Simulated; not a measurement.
**Geometry relaxation, with input and output: SiH3**

SiH3, multiplicity 2, computed with UKS PBE0-D4/def2-TZVP.

Figures and captions count atoms from 1; the log counts them from 0 in places.

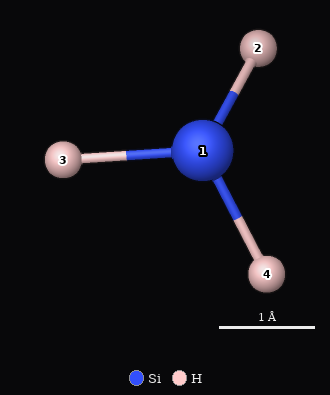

Figure 1. The structure as given in the input (ball-and-stick view, seen at a tilt; atoms are numbered from 1 in the order of the input). Bond lengths as drawn: H–Si 1.48 Å.

## Input
```yaml
crystal:
  periodic: [false, false, false]
  atoms:
    - {symbol: Si, position_ang: [-0.171956, 0.372910, 0.465366]}
    - {symbol: H, position_ang: [0.842590, 1.448722, 0.550168]}
    - {symbol: H, position_ang: [-0.196590, -0.466179, 1.685621]}
    - {symbol: H, position_ang: [-1.513906, 0.899384, 0.124873]}
basis:
  gaussian: {orbitals: def2-TZVP}
magnetization: {spin_polarized: true, initial_magnetization: 1}
hamiltonian: {xc: pbe0, dispersion: d4}
relax: {f_tol: 0.005, max_steps: 200}
```

Launched with:
```bash
dft run in.yaml --threads 4 --pin off --events-out ev --progress --plain --max-ram 9574MiB
```

## The program's output
```
Functional definition: PBE0
  name "PBE0"
  cite "Adamo & Barone, J. Chem. Phys. 110, 6158 (1999) doi:10.1063/1.478522"
  cite "Perdew, Burke & Ernzerhof, Phys. Rev. Lett. 77, 3865 (1996) doi:10.1103/PhysRevLett.77.3865"
  parent pbe
  parameter a = 0.25
  parameter kappa = 0.804
  parameter beta = 0.06672455060314922
  exchange = (1 - a)*pbe_x(kappa = kappa, mu = beta*pi^2/3) + a*exact_x
  correlation = pbe_c(beta = beta)
400 factors; their error is unknown
mean field evaluation 1: about -7921.1051 eV, gradient 6.3e0 eV
mean field evaluation 2: about -7921.3971 eV, gradient 2.4e0 eV
mean field evaluation 4: about -7921.4366 eV, gradient 9.5e-2 eV
mean field evaluation 8: about -7921.4698 eV, gradient 2.9e-3 eV
mean field -7921.46976251 eV, -291.1086444073 hartree, gradient 2.1e-5 eV, S^2 0.753132; 0 other end points of the search recorded, 0 dependent functions left out
the calculation of the forces begins
reference -7921.46978912 eV, -291.1086453851 hartree; 9, 8 occupied and 46, 47 virtual orbitals, 400 factors
relax step   1: F+E_penalty+E_count = -7921.49776261 eV  Δ(F+E_penalty+E_count) = +0.000e0 eV  max|allowed force component| = 1.357e-1 eV/Å  Δτ_max = 0.0000 Å  (23 SCF iters, accepted)
these checks for a lower state are left out or cut short: starts, cluster_reference, orbital_swaps, neighbouring_geometries, increment
400 factors; their error is unknown
mean field evaluation 16: about -7921.4716 eV, gradient 5.2e-2 eV
mean field -7921.47164276 eV, -291.1087135051 hartree, gradient 5.1e-5 eV, S^2 0.752989; 0 other end points of the search recorded, 0 dependent functions left out
the calculation of the forces begins
reference -7921.47166926 eV, -291.1087144789 hartree; 9, 8 occupied and 46, 47 virtual orbitals, 400 factors
relax step   2: F+E_penalty+E_count = -7921.49966241 eV  Δ(F+E_penalty+E_count) = -1.900e-3 eV  max|allowed force component| = 2.936e-2 eV/Å  Δτ_max = 0.0193 Å  (24 SCF iters, accepted)
these checks for a lower state are left out or cut short: starts, cluster_reference, orbital_swaps, neighbouring_geometries, increment
400 factors; their error is unknown
mean field -7921.47173521 eV, -291.1087169026 hartree, gradient 7.7e-5 eV, S^2 0.753000; 0 other end points of the search recorded, 0 dependent functions left out
the calculation of the forces begins
reference -7921.47176172 eV, -291.1087178769 hartree; 9, 8 occupied and 46, 47 virtual orbitals, 400 factors
relax step   3: F+E_penalty+E_count = -7921.49975540 eV  Δ(F+E_penalty+E_count) = -9.299e-5 eV  max|allowed force component| = 7.729e-3 eV/Å  Δτ_max = 0.0029 Å  (19 SCF iters, accepted)
these checks for a lower state are left out or cut short: starts, cluster_reference, orbital_swaps, neighbouring_geometries, increment
400 factors; their error is unknown
mean field -7921.47174222 eV, -291.1087171603 hartree, gradient 2.1e-5 eV, S^2 0.752998; 0 other end points of the search recorded, 0 dependent functions left out
the calculation of the forces begins
reference -7921.47176873 eV, -291.1087181345 hartree; 9, 8 occupied and 46, 47 virtual orbitals, 400 factors
relax step   4: F+E_penalty+E_count = -7921.49976228 eV  Δ(F+E_penalty+E_count) = -6.882e-6 eV  max|allowed force component| = 4.181e-6 eV/Å  Δτ_max = 0.0006 Å  (18 SCF iters, accepted)
400 factors; their error is unknown
mean field evaluation 32: about -7921.4386 eV, gradient 9.1e-2 eV
```

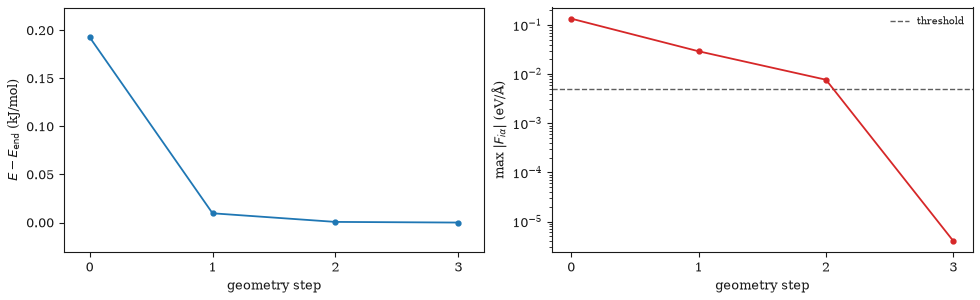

Figure 2. Progress of the relaxation, step by step (the first geometry is step 0 here and step 1 in the log).

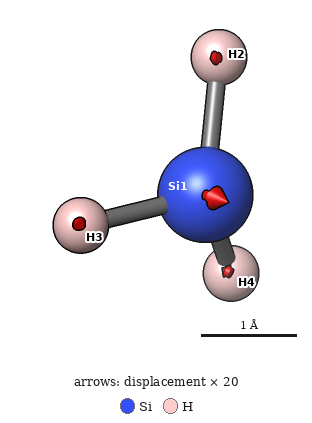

Figure 3. The starting structure with the displacements as red arrows, magnified 20 times (ball-and-stick view, seen at a tilt). The two geometries are laid on each other by the best rigid fit. Si1 moves most after the best rigid fit: 0.018 Å. Largest moves by element: Si 0.018 Å, H 0.007 Å. Among the contacts that change: Si1–H2 1.481 → 1.486 Å. The energy falls by 0.19 kJ/mol in 3 geometry steps. Largest force component: 0.14 eV/Å at the start, under 0.0001 eV/Å at the end. (Atoms are counted from 1 in the order of the input.)

```
mean field -7921.47174222 eV, -291.1087171603 hartree, gradient 2.1e-5 eV, S^2 0.752998; 1 other end points of the search recorded, 0 dependent functions left out
the calculation of the forces begins
reference -7921.47176873 eV, -291.1087181345 hartree; 9, 8 occupied and 46, 47 virtual orbitals, 400 factors
Total energy: -7921.49978879 eV, -291.1097478526 hartree
Atom 0 at    -0.166950     0.362066     0.451577 Å, force    -0.000002     0.000004     0.000004 eV/Å
Atom 1 at     0.838963     1.450895     0.555185 Å, force     0.000004     0.000001    -0.000002 eV/Å
Atom 2 at    -0.198427    -0.460629     1.688640 Å, force     0.000001    -0.000004     0.000001 eV/Å
Atom 3 at    -1.513448     0.902505     0.130626 Å, force    -0.000002    -0.000001    -0.000003 eV/Å
Dipole moment:     0.001848    -0.004007    -0.005066 e Å
```

## Trajectory as extended XYZ (Å, eV, eV/Å), 4 frames, from step=1 to step=4
```
4
Properties=species:S:1:pos:R:3:forces:R:3 step=1 energy=-7921.49776
Si   -0.1720    0.3729    0.4654    0.0486  -0.1055  -0.1357
H     0.8426    1.4487    0.5502    0.0281   0.0675   0.0357
H    -0.1966   -0.4662    1.6856   -0.0127  -0.0078   0.0809
H    -1.5139    0.8994    0.1249   -0.0640   0.0458   0.0191
4
Properties=species:S:1:pos:R:3:forces:R:3 step=2 energy=-7921.49966
Si   -0.1667    0.3615    0.4508    0.0042  -0.0090  -0.0120
H     0.8371    1.4498    0.5558    0.0245   0.0219  -0.0015
H    -0.1987   -0.4587    1.6875    0.0007  -0.0221   0.0248
H    -1.5116    0.9023    0.1319   -0.0294   0.0093  -0.0112
4
Properties=species:S:1:pos:R:3:forces:R:3 step=3 energy=-7921.49975
Si   -0.1670    0.3622    0.4518   -0.0011   0.0024   0.0032
H     0.8395    1.4512    0.5550   -0.0064  -0.0058   0.0004
H    -0.1984   -0.4611    1.6890   -0.0002   0.0058  -0.0065
H    -1.5139    0.9026    0.1303    0.0077  -0.0025   0.0029
4
Properties=species:S:1:pos:R:3:forces:R:3 step=4 energy=-7921.49976
Si   -0.1669    0.3621    0.4516    0.0000   0.0000   0.0000
H     0.8390    1.4509    0.5552    0.0000   0.0000   0.0000
H    -0.1984   -0.4606    1.6886    0.0000   0.0000   0.0000
H    -1.5134    0.9025    0.1306    0.0000   0.0000   0.0000
```

## Results in brief

- outcome: converged
- total energy: −7921.4998 eV
- mean-field energy: −7921.4718 eV
- dispersion energy: −0.0280 eV
- ⟨S²⟩: 0.753
- SCF solution under orbital rotations: stable
- largest force (length of the vector) at the end: under 0.001 eV/Å
- dipole moment: 0.03 D
- hardware: 4 threads of AMD EPYC, 31 GiB of memory available, shared host
- wall time: 0.6 s (CPU time 1.8 s)
- peak memory: 0.38 GiB
